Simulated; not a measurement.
# Thermal expansion of CaS

Oldhamite (CaS), cubic, space group Fm3̄m (No. 225), with a = 5.712 Å. Computed with PBE phonons from the program in the quasi-harmonic approximation.

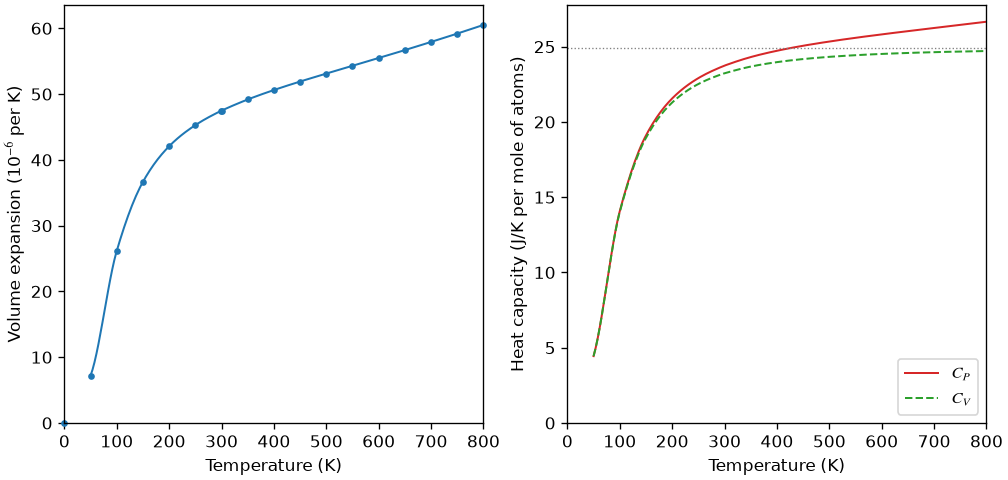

At 300 K the volume grows by 47.5 × 10⁻⁶ per kelvin, which is 15.8 × 10⁻⁶ for a length. At 800 K the heat capacity at constant pressure exceeds that at constant volume by 1.9 J/K per mole of atoms. The quasi-harmonic approximation behind this lets the phonons depend on the volume and on nothing else, which fails near melting.

The run (DFPT phonons and thermal expansion, PBE, CaS, 2 atoms, k-mesh 8×8×8, cutoff 487.2 eV, q-mesh 4×4×4) took 11 min on 4 threads of Arm Neoverse N1, shared host.
